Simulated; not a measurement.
## Field-gradient calculation, with input and output: SiO₂

- system: SiO₂ (12 atoms in the cell)
- method: DFT PBEsol, scalar-relativistic, plane waves, PAW, no spin polarisation

The structure derives from a Materials Project entry. It belongs to a series of runs on one base structure; here: field gradients and polarisation.

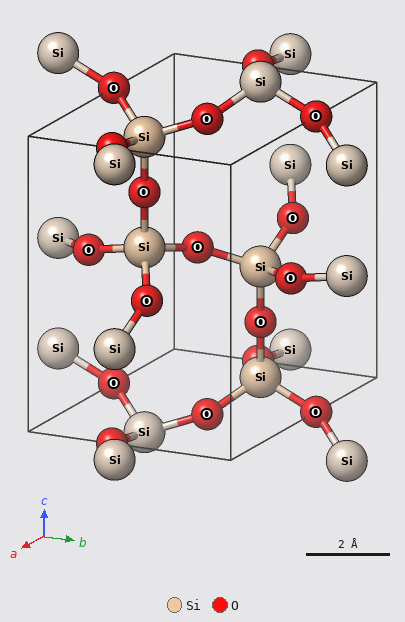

The input geometry (ball-and-stick view of the cell of the calculation, seen at an oblique angle; neighbours outside the cell are drawn fainter). An atom can appear more than once, as a periodic image.

The input:
```yaml
crystal:
  lattice:
    - [5.0616815585, 0.0, 0.0]
    - [-2.5308407792, 4.3835448155, 0.0]
    - [0.0, 0.0, 8.5952850697]
  atoms:
    - { symbol: Si, position: [0.6666666667, 0.3333333333, 0.9371566162] }
    - { symbol: Si, position: [0.6666666667, 0.3333333333, 0.5628433838] }
    - { symbol: Si, position: [0.3333333333, 0.6666666667, 0.0628433838] }
    - { symbol: Si, position: [0.3333333333, 0.6666666667, 0.4371566162] }
    - { symbol: O, position: [0.0, 0.4138654953, 0.0] }
    - { symbol: O, position: [0.4138654953, 0.4138654953, 0.5] }
    - { symbol: O, position: [0.5861345047, 0.0, 0.5] }
    - { symbol: O, position: [0.5861345047, 0.5861345047, 0.0] }
    - { symbol: O, position: [0.0, 0.5861345047, 0.5] }
    - { symbol: O, position: [0.6666666667, 0.3333333333, 0.75] }
    - { symbol: O, position: [0.3333333333, 0.6666666667, 0.25] }
    - { symbol: O, position: [0.4138654953, 0.0, 0.0] }
basis:
  ecutwfc: 420
kpoints:
  mp_grid: { grid: [6, 6, 4] }
hamiltonian:
  xc: pbesol
scf:
  occupations: { method: fixed }
output:
  forces: true
  stress: true
  eigenvalues: true
  efg: {}
  polarization: {}
checkpoint:
  read: start.run
  write: ck
  compress: false
  write_wavefunctions: false
  write_every: 100000
```

Run on 4 threads of Arm Neoverse V1, 24 GiB of memory available, shared host.

Launched with:
```bash
dft run input.yaml --threads 4 --pin off --max-ram 12288MiB --backend cpu --events-out ev --progress --plain --runs-dir out
```

Log:
```
Engine: dft, aarch64-unknown-linux-gnu
Pseudopotentials: kind: paw
Pseudopotential: Si, paw, valence charge 4, recommended cutoff 420 eV (normal), Si.paw
Pseudopotential: O, paw, valence charge 6, recommended cutoff 420 eV (normal), O.paw
Functional definition: PBEsol
  exchange = pbesol_x
  correlation = pbesol_c
Crystal: 12 atoms, lattice volume = 190.713 Å³
Basis set: ecut = 420 eV, 3791 PW (Γ), exchange–correlation on 72×72×120 points (8 copies of the dense FFT grid, shifted against one another)
Bands: 44, of which v1, the nominal top of the filled ones, is band 32 counted from 1 (31 counted from 0)
Symmetry: 12 space group operations
Space group: P6322 (ITA 182), of the structure as read, at distance tolerance 5.8e-5 Å
k-points: 21 of 144 (time reversal used)
Non-local potential: Si, projectors of the file, l = 0: 2, l = 1: 2, l = 2: 2
Non-local potential: O, projectors of the file, l = 0: 2, l = 1: 2, l = 2: 1
PAW form: soft (Blöchl's): semilocal exchange-correlation on the pseudo side does not see the compensation charge
PAW frozen core: Si, regenerated for the run's functional, and the local potential with it (the file was generated under x = pbe(κ = 0.804, μ = 0.2195149727645171), c = pbe(β = 0.06672455060314922))
PAW frozen core: O, regenerated for the run's functional, and the local potential with it (the file was generated under x = pbe(κ = 0.804, μ = 0.2195149727645171), c = pbe(β = 0.06672455060314922))
PAW one-centre angular grid: Si, 110 points (default); XC on 64 Gauss nodes
PAW one-centre angular grid: O, 110 points (default); XC on 64 Gauss nodes
Initial density: read from a saved state, or passed on in memory by an earlier SCF of this step, an earlier step, the calling program or the single point that the run made first
Stability of the state it starts from, as read at its close in the unpolarized treatment: not read negative (Ritz values of 1 − χ₀K, real part plus size of imaginary part, from 1.0 to 1.9, by its mixing steps under the symmetry group of the SCF that read it)
Initial wavefunctions: pseudopotential atomic-orbital guess
Functional: x = pbesol(κ = 0.804, μ = 0.12345679012345678), c = pbesol(β = 0.046)
iter 1 solved again at ethr=5.91e-8 eV; its pass at ethr=3.10e-3 eV (dr2=3.78e-5 eV) is discarded
SCF iter   1: F=—  HF=-6986.423126 eV  |F-HF|=—  |Δ(HF+E_count)|=         —  Δρ=5.03e-7  dr2=1.93e-10  ethr=5.91e-8  ⟨swp⟩=3.5  Hψ=6391  notcnv=0  defer=209
eigensolver tolerance schedule: the retry pair's looser diagonalisation over-reported the residual by 195617.64 of it (diagonalisation noise at an unbounded share of the residual, at the tolerance the schedule requests for it); recorded, not acted on — ethr = c·dr2/N_el stays at c = 1.0e-1
preconditioner: auto → Resta (q_TF=auto, 2.274 Å⁻¹)  ε∞=2.7  [insulator: Δε(μ)=5.534 eV  Ē_g=16.450 eV  n_scr=36 (ndim 8)  ℏωp=21.5 eV  f_vac=0.282  ε∞_Penn≈2.7]
SCF iter   2: F=-6986.423126 eV  HF=-6986.423126 eV  |F-HF|=3.91e-11  |Δ(HF+E_count)|=   4.61e-8  Δρ=2.81e-7  dr2=6.74e-11  ethr=1.00e-12  ⟨swp⟩=15.6  Hψ=5836  notcnv=0
SCF 1 converged in 2 iterations: F = -6986.423126 eV  dr2 = 6.74e-11
  greatest PAW one-centre occupation: 0.860 electrons in one spin orbital (limit 2), on the O atom at site 11 (counted from 0), in its partial waves of l = 0
NSCF: frozen V_eff on 25 k-points
SCF converged after 2 iterations
Free energy (F): -6986.423126 eV
Harris-Foulkes:  -6986.423126 eV  (|F-HF|=3.91e-11)
Internal energy: -6986.423126 eV  (E = F + TS)
E sigma→0 (E₀):  -6986.423126 eV
Fermi energy:    0.546943 eV
--- Per-component energies (eV) ---
  E_band       = -410.081908
  E_kinetic    = 1604.039651
  E_local      = -4930.574918  (includes V_loc(G=0)·N_el)
  E_nonlocal   = 483.920037
  E_hartree    = 1839.731985
  E_xc         = -805.295797
  E_vxc        = -940.096490  (∫ρ·V_xc dr)
  E_paw        = -3224.269092  (= ΣΔE_a)
  E_vpaw       = -306.854690  (= ΣTr[D̂ρ^β])
  E_aug_tail   = 0.020832  (compensation charges beyond the density's cutoff)
  E_ewald      = -1954.404371
  E_core_change = 0.408546  (= ΣΔE_core)
  E_smearing   = -0.000000  (= −TS)
  E_closure    = 0.000000  (closes the sum)
  Σ components = -6986.423126   (vs F -6986.423126, Δ=0.00e0)
--- Forces (eV/Å), atoms counted from 1 ---
  atom   1  Si    -0.00000000     0.00000000     0.00019623
  atom   2  Si    -0.00000000     0.00000000    -0.00019623
  atom   3  Si     0.00000000    -0.00000000    -0.00019623
  atom   4  Si     0.00000000    -0.00000000     0.00019623
  atom   5  O     -0.00004131     0.00007155     0.00000000
  atom   6  O      0.00004131     0.00007155    -0.00000000
  atom   7  O     -0.00008262     0.00000000     0.00000000
  atom   8  O     -0.00004131    -0.00007155    -0.00000000
  atom   9  O      0.00004131    -0.00007155     0.00000000
  atom  10  O     -0.00000000     0.00000000     0.00000000
  atom  11  O     -0.00000000    -0.00000000     0.00000000
  atom  12  O      0.00008262    -0.00000000     0.00000000
  max |Σ_I F_I| component: 9.24e-18 eV/Å
--- Stress (GPa, compression-positive) ---
       -0.008660      -0.000000       0.000000
       -0.000000      -0.008660      -0.000000
        0.000000       0.000000      -0.009619
  P = ⅓ Tr σ = -0.0090 GPa (-0.090 kbar)
--- PAW observables at the nuclei: V_zz in 10²¹ V/m², potentials from the cell's mean, atoms counted from 1 ---
  atom   1  Si V_zz =    -0.069315   η = 0.0000   by run symmetry: allowed
            electrostatic potential = -1352.688807 V   contact ρ = none
  atom   2  Si V_zz =    -0.069315   η = 0.0000   by run symmetry: allowed
            electrostatic potential = -1352.688807 V   contact ρ = none
  atom   3  Si V_zz =    -0.069315   η = 0.0000   by run symmetry: allowed
            electrostatic potential = -1352.688807 V   contact ρ = none
  atom   4  Si V_zz =    -0.069315   η = 0.0000   by run symmetry: allowed
            electrostatic potential = -1352.688807 V   contact ρ = none
  atom   5  O  V_zz =    +9.569616   η = 0.1529   by run symmetry: allowed
            electrostatic potential = -616.647725 V   contact ρ = none
  atom   6  O  V_zz =    +9.569616   η = 0.1529   by run symmetry: allowed
            electrostatic potential = -616.647725 V   contact ρ = none
  atom   7  O  V_zz =    +9.569616   η = 0.1529   by run symmetry: allowed
            electrostatic potential = -616.647725 V   contact ρ = none
  atom   8  O  V_zz =    +9.569616   η = 0.1529   by run symmetry: allowed
            electrostatic potential = -616.647725 V   contact ρ = none
  atom   9  O  V_zz =    +9.569616   η = 0.1529   by run symmetry: allowed
            electrostatic potential = -616.647725 V   contact ρ = none
  atom  10  O  V_zz =   +10.308508   η = 0.0000   by run symmetry: allowed
            electrostatic potential = -616.631919 V   contact ρ = none
  atom  11  O  V_zz =   +10.308508   η = 0.0000   by run symmetry: allowed
            electrostatic potential = -616.631919 V   contact ρ = none
  atom  12  O  V_zz =    +9.569616   η = 0.1529   by run symmetry: allowed
            electrostatic potential = -616.647725 V   contact ρ = none
--- Band table (eV; the first three rows and the last of 21) ---
  k-point 0: bands = ["-18.7880", "-18.3867", "-17.3792", "-16.7279", "-16.7160", "-16.7160", "-16.7050", "-16.7050", "-9.1804", "-7.9204", "-6.0215", "-5.2557", "-5.2278", "-5.2278", "-5.0461", "-5.0461", "-2.5067", "-2.0417", "-2.0417", "-1.7044", "-1.7044", "-1.4450", "-1.3670", "-1.3670", "-1.3305", "-1.3305", "-0.2946", "-0.2777", "-0.2777", "-0.2365", "0.4882", "0.4882", "6.0811", "8.1942", "8.9196", "9.2891", "9.7691", "9.7691", "10.2924", "10.5428", "10.5428", "10.8465", "12.3121", "12.3121"]
  k-point 1: bands = ["-18.7446", "-18.4700", "-17.2615", "-16.8103", "-16.7156", "-16.7131", "-16.7079", "-16.7053", "-9.0325", "-8.1671", "-5.8431", "-5.3280", "-5.2637", "-5.1395", "-5.1374", "-5.0040", "-2.3663", "-2.0357", "-1.9794", "-1.7948", "-1.7603", "-1.6179", "-1.3537", "-1.3525", "-1.3321", "-1.3315", "-0.3160", "-0.2822", "-0.2427", "0.0134", "0.2269", "0.5469", "6.2985", "7.6201", "9.4389", "9.4830", "9.5086", "9.9816", "10.2606", "10.3086", "10.6122", "11.1089", "11.8852", "12.3898"]
  k-point 2: bands = ["-18.6247", "-18.6247", "-17.0208", "-17.0208", "-16.7123", "-16.7123", "-16.7087", "-16.7087", "-8.6420", "-8.6420", "-5.5402", "-5.5402", "-5.2279", "-5.2279", "-5.0430", "-5.0430", "-2.0075", "-2.0075", "-1.9453", "-1.9453", "-1.8750", "-1.8750", "-1.3384", "-1.3384", "-1.3380", "-1.3380", "-0.2599", "-0.2599", "-0.0971", "-0.0971", "0.3561", "0.3561", "6.8677", "6.8677", "9.5993", "9.5993", "9.8795", "9.8795", "10.1570", "10.1570", "10.9324", "10.9324", "12.1054", "12.1054"]
  k-point 20: bands = ["-18.1245", "-18.1245", "-17.6491", "-17.6491", "-16.7540", "-16.7540", "-16.7389", "-16.7389", "-7.6665", "-7.6665", "-6.3779", "-6.3779", "-4.8645", "-4.8645", "-4.6735", "-4.6735", "-2.5505", "-2.5505", "-2.2997", "-2.2997", "-1.7400", "-1.7400", "-1.5416", "-1.5416", "-0.9084", "-0.9084", "-0.6923", "-0.6923", "-0.1644", "-0.1644", "-0.0163", "-0.0163", "8.9167", "8.9167", "9.4747", "9.4747", "9.5195", "9.5195", "10.6316", "10.6316", "10.7275", "10.7275", "11.2340", "11.2340"]
--- Formal polarisation (Berry phase): one branch of a lattice of values; only differences between neighbouring runs are physical ---
  axis  mesh            electronic          ionic      p = total  spread (rad)  least overlap  resolved gap  δp at fixed H ≤   (phases in cycles; p mod 2; gap in eV; gap and δp judge the states as solved, not the mesh's step, its correction or the SCF's stop)
  b1    6×6×4          -0.00000000    26.00000000    26.00000000      0.000948         0.9744        5.5928           3.1e-6
  b2    6×6×4           0.00000000    26.00000000    26.00000000      0.000948         0.9744        5.5928           3.1e-6
  b3    6×6×4          -0.00000000    23.00000000    23.00000000      0.000014         0.9846        5.5928           1.9e-6
  quantum along a1:   0.05308163 e/Å² =    85.046149 µC/cm²
  quantum along a2:   0.05308163 e/Å² =    85.046149 µC/cm²
  quantum along a3:   0.09013838 e/Å² =   144.417599 µC/cm²
  P = (  0.34503060,   0.59761053,   1.03659131) e/Å² = (  552.799969,   957.477633,  1660.802384) µC/cm²  (mod the quanta)
```

Summary:

```json
{"quantity": "outcome", "value": "converged"}
{"quantity": "space group (tolerance 0.01 Å)", "value": "P6₃22 (182)"}
{"quantity": "electrons treated", "value": "64"}
{"quantity": "free energy", "value": "−6986.4231 eV"}
{"quantity": "Fermi energy", "value": "0.547 eV"}
{"quantity": "gap on the k-point mesh", "value": "5.53 eV"}
{"quantity": "pressure", "value": "−0.01 GPa"}
{"quantity": "field gradient V_zz (10²¹ V/m²)", "value": "Si −0.0693, Si −0.0693, Si −0.0693, Si −0.0693, O 9.57, O 9.57, O 9.57, O 9.57 (the first 8 of 12 sites)"}
{"quantity": "largest force (length of the vector)", "value": "under 0.001 eV/Å"}
{"quantity": "wall time", "value": "12 s (CPU time 43 s)"}
{"quantity": "peak memory", "value": "0.72 GiB"}
```
